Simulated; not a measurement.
MoP (P-6m2): the Drude term of Re ε in the infrared

Re ε of MoP (P-6m2) along x at low photon energies is read from one computed spectrum; the carriers' damping was typed as γ = 0.05 eV. x, y and z are the Cartesian axes of the input cell.

Cell: a, b, c = 3.223, 3.223, 3.191 Å (primitive vectors), 2 atoms.

Method: LDA, independent particles, k-mesh 12×12×9 with interpolation inside its cells, Gaussian parameter 0.1 eV.

Launch of the response step: `dft run input.yaml --threads 4 --pin off --max-ram 8192MiB --backend cpu --events-out ev --progress --plain --runs-dir out`. The run took 49 s, on 4 threads of Intel(R) Xeon(R) Processor @ 2.70GHz, with other jobs on the host.

| photon energy E (eV) | wavelength (µm) | Re ε |
| --- | --- | --- |
| 0.25 | 4.96 | -384.6 |
| 0.30 | 4.13 | -262.1 |
| 0.35 | 3.54 | -186.7 |
| 0.40 | 3.10 | ? |
| 0.50 | 2.48 | -77.0 |
| 0.60 | 2.07 | -42.6 |
| 0.70 | 1.77 | -23.8 |

A Drude term over a constant background gives Re ε = ε_b − ωp²/(E² + γ²), linear in 1/(E² + γ²).

Working, on the rows shown:

| x = 1/(E² + γ²) (eV⁻²) | y = Re ε |
| --- | --- |
| 15.3846 | -384.6 |
| 10.8108 | -262.1 |
| 8 | -186.7 |
| 3.9604 | -77 |
| 2.75862 | -42.6 |
| 2.03046 | -23.8 |

Means: x̄ = 7.1575, ȳ = -162.8. Σ(x − x̄)(y − ȳ) = -3723, Σ(x − x̄)² = 137.6. Slope = -3723 / 137.6 = -27.06; intercept = ȳ − slope · x̄ = 30.878. The line misses the rows shown by at most 1.2.

Question: Fill in the last column of the withheld row.

Answer: At x = 6.1538 the line gives y = -135.64. The run gave -137.0, so the interpolation is off by 1.4, 0.4 % of the range in the table.

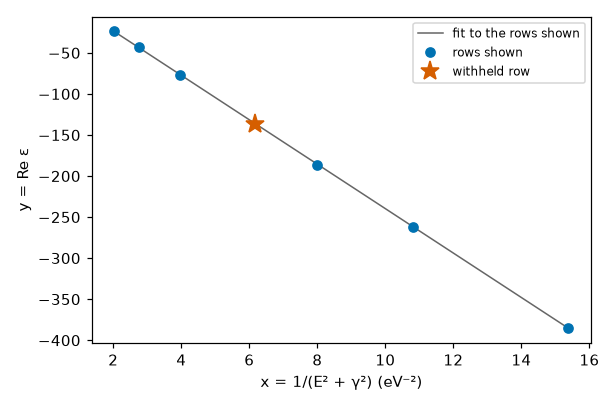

Refitted with all rows, the slope is -27.05 and the intercept 30.625. These give ωp = √(−slope) = 5.20 eV, against 5.18 eV from the program's Fermi-surface sum, and a background ε_b = 30.6 from interband transitions. The values come from a sum over the points of one k-mesh and carry its error, which is largest for Fermi-surface quantities. Spin-orbit coupling is left out.
